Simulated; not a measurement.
# C₂H₂F₄: a spread of methods and bases, part 2 of 2

Gaussian basis; the settings change from run to run. Earlier steps stand in the parts before.

## (7) BLYP/def2-TZVPD

Options: D3(BJ) dispersion, the search for lower states set to off.

in.yaml

```yaml
crystal:
  periodic: [false, false, false]
  atoms:
    - {symbol: F, position_ang: [-0.224613, -1.506534, 0.915157]}
    - {symbol: C, position_ang: [-0.211199, -0.737778, -0.211657]}
    - {symbol: C, position_ang: [0.211238, 0.674252, 0.135451]}
    - {symbol: F, position_ang: [1.434396, 0.711331, 0.662421]}
    - {symbol: F, position_ang: [0.217106, 1.411780, -0.982138]}
    - {symbol: F, position_ang: [-0.624553, 1.243566, 1.002905]}
    - {symbol: H, position_ang: [0.502027, -1.148620, -0.930051]}
    - {symbol: H, position_ang: [-1.212300, -0.705097, -0.647889]}
basis:
  gaussian: {orbitals: def2-TZVPD}
hamiltonian: {xc: {name: BLYP}, dispersion: d3bj}
scf: {lower_state_search: off}
```

The run is started by

```bash
dft run in.yaml --threads 2 --pin off --events-out ev --progress --plain --max-ram 32768MiB --backend cpu
```

Log:

```text
Functional definition: BLYP
  name "BLYP"
  cite "Becke, Phys. Rev. A 38, 3098 (1988) doi:10.1103/PhysRevA.38.3098"
  cite "Lee, Yang & Parr, Phys. Rev. B 37, 785 (1988) doi:10.1103/PhysRevB.37.785"
  parameter beta = 0.0042
  parameter a = 0.04918
  parameter b = 0.132
  parameter c = 0.2533
  parameter d = 0.349
  exchange = b88_x(beta = beta)
  correlation = lyp_c(a = a, b = b, c = c, d = d)
these checks for a lower state are left out or cut short: stability, starts, cluster_reference, orbital_swaps, neighbouring_geometries, increment
1238 factors; their error is unknown
mean field evaluation 1: about -12973.3891 eV, gradient 5.6e1 eV
mean field evaluation 2: about -12968.4068 eV, gradient 8.0e1 eV
mean field evaluation 4: about -12978.2485 eV, gradient 4.2e0 eV
mean field evaluation 8: about -12978.2488 eV, gradient 5.1e-1 eV
mean field evaluation 16: about -12978.2492 eV, gradient 1.9e-5 eV
mean field -12978.24915500 eV, -476.9418594729 hartree, gradient 1.6e-6 eV, S^2 0.000000; 0 other end points of the search recorded, 0 dependent functions left out
reference -12978.24953308 eV, -476.9418733671 hartree; 25, 25 occupied and 227, 227 virtual orbitals, 1238 factors
Total energy: -12978.48302819 eV, -476.9504541542 hartree
Checks for a lower state left out: stability, starts, cluster_reference, orbital_swaps, neighbouring_geometries, increment
```

Run time: 3.5 s. Hardware: 2 threads, shared host.

## (8) MP2/6-31++G**

This run has charge -1, multiplicity 2, a grid of angular degree 11, a point charge of 1.00 e beside it, relativity set to none, correlated electrons set to all.

Changes to in.yaml since step 7:

```diff
@@ -12,4 +12,7 @@
 basis:
-  gaussian: {orbitals: def2-TZVPD}
-hamiltonian: {xc: {name: BLYP}, dispersion: d3bj}
-scf: {lower_state_search: off}
+  gaussian: {orbitals: "6-31++G**", final_grid: {core_spheres: 5, valence_spheres: 4, degree: 11}, point_charges: [{charge: 1.00, position_ang: [4.586, 0.577, -0.056]}]}
+total_charge: -1
+magnetization: {spin_polarized: true, initial_magnetization: 1}
+hamiltonian: {xc: {name: HF}, pseudopotentials: {relativity: none}}
+correlation: {method: mp2, electrons: all}
+output: {forces: true}
```

Same command.

Log:

```text
Functional definition: HF
  name "HF"
  cite "Fock, Z. Phys. 61, 126 (1930) doi:10.1007/BF01340294"
  parent pbe
  exchange = exact_x
  correlation = 0
1058 factors; integrals over basis functions are off by at most 8.7e-4 eV
mean field evaluation 1: about -12915.2671 eV, gradient 3.1e1 eV
mean field evaluation 2: about -12915.4336 eV, gradient 3.1e1 eV
mean field evaluation 4: about -12919.9335 eV, gradient 3.1e0 eV
mean field evaluation 8: about -12920.0001 eV, gradient 4.5e-3 eV
mean field evaluation 16: about -12920.0003 eV, gradient 1.4e-6 eV
a density is far from that of the atoms, so the factors are made again for it
1132 factors; integrals over basis functions are off by at most 1.1e-3 eV
mean field evaluation 32: about -12920.0003 eV, gradient 2.3e-3 eV
mean field -12920.00034536 eV, -474.8012552012 hartree, gradient 4.0e-6 eV, S^2 0.750078; 1 other end points of the search recorded, 0 dependent functions left out
reference -12920.00034536 eV, -474.8012552012 hartree; 26, 25 occupied and 100, 101 virtual orbitals, 1132 factors
second order -26.97317316 eV of doubles, -0.00000000 eV of singles
the calculation of the forces begins
Total energy: -12946.97351852 eV, -475.7925010319 hartree
Atom 0 at    -0.224613    -1.506534     0.915157 Å, force    -0.011799    -0.560176     0.812122 eV/Å
Atom 1 at    -0.211199    -0.737778    -0.211657 Å, force    -0.315378     0.767714    -1.560147 eV/Å
Atom 2 at     0.211238     0.674252     0.135451 Å, force     1.398293    -1.178073    -0.262029 eV/Å
Atom 3 at     1.434396     0.711331     0.662421 Å, force     0.897622     0.011745     0.515996 eV/Å
Atom 4 at     0.217106     1.411780    -0.982138 Å, force     0.094087     0.406224    -0.726703 eV/Å
Atom 5 at    -0.624553     1.243566     1.002905 Å, force    -0.771627     0.455369     0.698256 eV/Å
Atom 6 at     0.502027    -1.148620    -0.930051 Å, force     0.386377     0.165399     0.613537 eV/Å
Atom 7 at    -1.212300    -0.705097    -0.647889 Å, force     0.108890    -0.025513     0.083596 eV/Å
Dipole moment:    -2.466078    -0.151513     0.493027 e Å
```

Run time: 30 s. Hardware: 2 threads, shared host; peak memory 0.74 GiB.

Largest force 1.847 eV/Å, ⟨S²⟩ 0.750.

## (9) wB97M-V/6-31G

This run has coordinates scaled by 1.25, a point charge of 1.00 e beside it.

in.yaml

```yaml
crystal:
  periodic: [false, false, false]
  atoms:
    - {symbol: F, position_ang: [-0.280766, -1.883168, 1.143947]}
    - {symbol: C, position_ang: [-0.263998, -0.922222, -0.264571]}
    - {symbol: C, position_ang: [0.264047, 0.842814, 0.169314]}
    - {symbol: F, position_ang: [1.792995, 0.889163, 0.828026]}
    - {symbol: F, position_ang: [0.271382, 1.764725, -1.227672]}
    - {symbol: F, position_ang: [-0.780692, 1.554457, 1.253631]}
    - {symbol: H, position_ang: [0.627534, -1.435775, -1.162564]}
    - {symbol: H, position_ang: [-1.515375, -0.881371, -0.809861]}
basis:
  gaussian: {orbitals: 6-31G, point_charges: [{charge: 1.00, position_ang: [4.611, 0.900, 0.323]}]}
hamiltonian: {xc: {name: wB97M-V}}
output: {forces: true}
```

Same command.

Log:

```text
Functional definition: wB97M-V
  name "wB97M-V"
  cite "Mardirossian & Head-Gordon, J. Chem. Phys. 144, 214110 (2016) doi:10.1063/1.4952647"
  cite "Becke, J. Chem. Phys. 107, 8554 (1997) doi:10.1063/1.475007"
  cite "Vydrov & Van Voorhis, J. Chem. Phys. 133, 244103 (2010) doi:10.1063/1.3521275"
  # Of w^i u^j: cxij and so on, Table III.
  parameter omega = 0.3/bohr
  parameter cx = 0.15
  parameter cx01 = 1.007
  parameter cx10 = 0.259
  parameter css00 = 0.443
  parameter css04 = -1.437
  parameter css10 = -4.535
  parameter css20 = -3.390
  parameter css43 = 4.278
  parameter cos00 = 1.000
  parameter cos10 = 1.358
  parameter cos20 = 2.924
  parameter cos21 = -8.812
  parameter cos60 = -1.390
  parameter cos61 = 9.142
  parameter b = 6.0
  parameter c = 0.01
  gx(w, u) = 1 - cx + cx01*u + cx10*w
  gss(w, u) = css00 + css04*u^4 + css10*w + css20*w^2 + css43*w^4*u^3
  gos(w, u) = cos00 + cos10*w + (cos20 + cos21*u)*w^2 + (cos60 + cos61*u)*w^6
  exchange = spin_sum(e_x_unif_sr(omega)*gx(b97_w, b97_u_x)) + cx*exact_x_sr(omega) + exact_x_lr(omega)
  correlation = spin_sum(e_c_pw_mod_same_spin*gss(b97_w, b97_u_same))
      + integral(e_c_pw_mod_opposite_spin*gos(b97_w_opposite, b97_u_opposite)) + vv10(b, c)
618 factors; integrals over basis functions are off by at most 2.4e-4 eV
248 factors; integrals over basis functions are off by at most 5.8e-6 eV
mean field evaluation 1: about -12950.1581 eV, gradient 6.4e1 eV
mean field evaluation 2: about -12930.3582 eV, gradient 1.3e2 eV
mean field evaluation 4: about -12960.0873 eV, gradient 4.3e0 eV
mean field evaluation 8: about -12960.1874 eV, gradient 4.3e-1 eV
mean field evaluation 16: about -12960.1889 eV, gradient 1.7e-3 eV
mean field -12960.18892844 eV, -476.2781583886 hartree, gradient 7.8e-5 eV, S^2 0.000000; 0 other end points of the search recorded, 0 dependent functions left out
the calculation of the forces begins
reference -12960.18894825 eV, -476.2781591167 hartree; 25, 25 occupied and 33, 33 virtual orbitals, 618 factors
Total energy: -12960.18894825 eV, -476.2781591167 hartree
Atom 0 at    -0.280766    -1.883168     1.143947 Å, force     0.207779     3.302027    -4.390978 eV/Å
Atom 1 at    -0.263998    -0.922222    -0.264571 Å, force    -0.274816    -0.740411    -0.436090 eV/Å
Atom 2 at     0.264047     0.842814     0.169314 Å, force    -0.784260     1.084468     0.405913 eV/Å
Atom 3 at     1.792995     0.889163     0.828026 Å, force    -4.412919     0.015238    -2.225939 eV/Å
Atom 4 at     0.271382     1.764725    -1.227672 Å, force     0.196750    -3.117912     4.879937 eV/Å
Atom 5 at    -0.780692     1.554457     1.253631 Å, force     3.978676    -2.418179    -3.920988 eV/Å
Atom 6 at     0.627534    -1.435775    -1.162564 Å, force    -2.887226     1.794065     3.352905 eV/Å
Atom 7 at    -1.515375    -0.881371    -0.809861 Å, force     4.243974     0.024275     2.222922 eV/Å
Dipole moment:    -0.488783    -0.483655    -0.685631 e Å
```

It took 6.5 s on 2 threads, shared host.

Largest force 6.087 eV/Å, dipole 4.66 D.

## (10) SVWN5/def2-SVP

This run has multiplicity 3, relativity set to scalar.

in.yaml

```yaml
crystal:
  periodic: [false, false, false]
  atoms:
    - {symbol: F, position_ang: [-0.224613, -1.506534, 0.915157]}
    - {symbol: C, position_ang: [-0.211199, -0.737778, -0.211657]}
    - {symbol: C, position_ang: [0.211238, 0.674252, 0.135451]}
    - {symbol: F, position_ang: [1.434396, 0.711331, 0.662421]}
    - {symbol: F, position_ang: [0.217106, 1.411780, -0.982138]}
    - {symbol: F, position_ang: [-0.624553, 1.243566, 1.002905]}
    - {symbol: H, position_ang: [0.502027, -1.148620, -0.930051]}
    - {symbol: H, position_ang: [-1.212300, -0.705097, -0.647889]}
basis:
  gaussian: {orbitals: def2-SVP}
magnetization: {spin_polarized: true, initial_magnetization: 2}
hamiltonian: {xc: {name: SVWN5}, pseudopotentials: {relativity: scalar}}
```

The command is unchanged.

Log:

```text
Functional definition: SVWN5
  name "SVWN5"
  cite "Dirac, Proc. Camb. Phil. Soc. 26, 376 (1930) doi:10.1017/S0305004100016108"
  cite "Slater, Phys. Rev. 81, 385 (1951) doi:10.1103/PhysRev.81.385"
  cite "Vosko, Wilk & Nusair, Can. J. Phys. 58, 1200 (1980) doi:10.1139/p80-159"
  exchange = slater_x
  correlation = vwn5_c
1024 factors; their error is unknown
mean field evaluation 1: about -12873.1346 eV, gradient 3.1e1 eV
mean field evaluation 2: about -12864.1850 eV, gradient 5.0e1 eV
mean field evaluation 4: about -12875.7005 eV, gradient 1.8e1 eV
mean field evaluation 8: about -12877.4510 eV, gradient 1.2e0 eV
mean field evaluation 16: about -12877.3921 eV, gradient 1.9e-2 eV
mean field evaluation 32: about -12875.4680 eV, gradient 1.0e1 eV
mean field evaluation 64: about -12877.0846 eV, gradient 2.9e0 eV
mean field -12877.39212296 eV, -473.2354319090 hartree, gradient 8.9e-6 eV, S^2 2.000933; 6 other end points of the search recorded, 0 dependent functions left out
reference -12877.39214302 eV, -473.2354326461 hartree; 26, 24 occupied and 68, 70 virtual orbitals, 1024 factors
Total energy: -12877.39214302 eV, -473.2354326461 hartree
Relativity: scalar
```

Wall time 8.5 s (2 threads, shared host).

⟨S²⟩ 2.001.

## (11) The runs in one table

```tsv
level	charge	multiplicity	geometry	functions	energy (eV)	time
SVWN5/STO-3G	0	1	relaxed	32	-12699.525	0.71 s
SVWN5/STO-3G	0	1	shaken	32	-12695.093	0.91 s
PBE-QIDH/def2-mTZVPP	0	3	relaxed	144	-12953.094	29 s
B2GP-PLYP/aug-cc-pVDZ	0	1	relaxed	156	-12963.771	8.1 s
PBE-QIDH/def2-mTZVPP	-1	2	relaxed	144	-12959.555	34 s
BLYP/def2-TZVPD	0	1	relaxed	252	-12978.483	3.5 s
MP2/6-31++G**	-1	2	relaxed, point charge	126	-12946.974	30 s
wB97M-V/6-31G	0	1	scaled, point charge	58	-12960.189	6.5 s
SVWN5/def2-SVP	0	3	relaxed	94	-12877.392	8.5 s
```

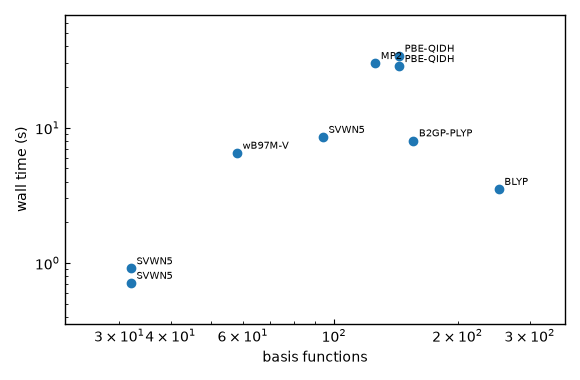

Wall time against the number of basis functions (shared host).

## (12) Outcome

The summary covers parts 1 to 2.

```
                                         quantity                       value
                                             runs                           9
                                         quickest        SVWN5/STO-3G, 0.71 s
                                          slowest  PBE-QIDH/def2-mTZVPP, 34 s
spread of total energies, same state and geometry                    279.0 eV
```

**Reading.** Run time spans a factor of 48, from SVWN5/STO-3G to PBE-QIDH/def2-mTZVPP. The jobs differ in tasks and options as well as level. The totals spread over 279 eV; they can't be compared across methods or bases.
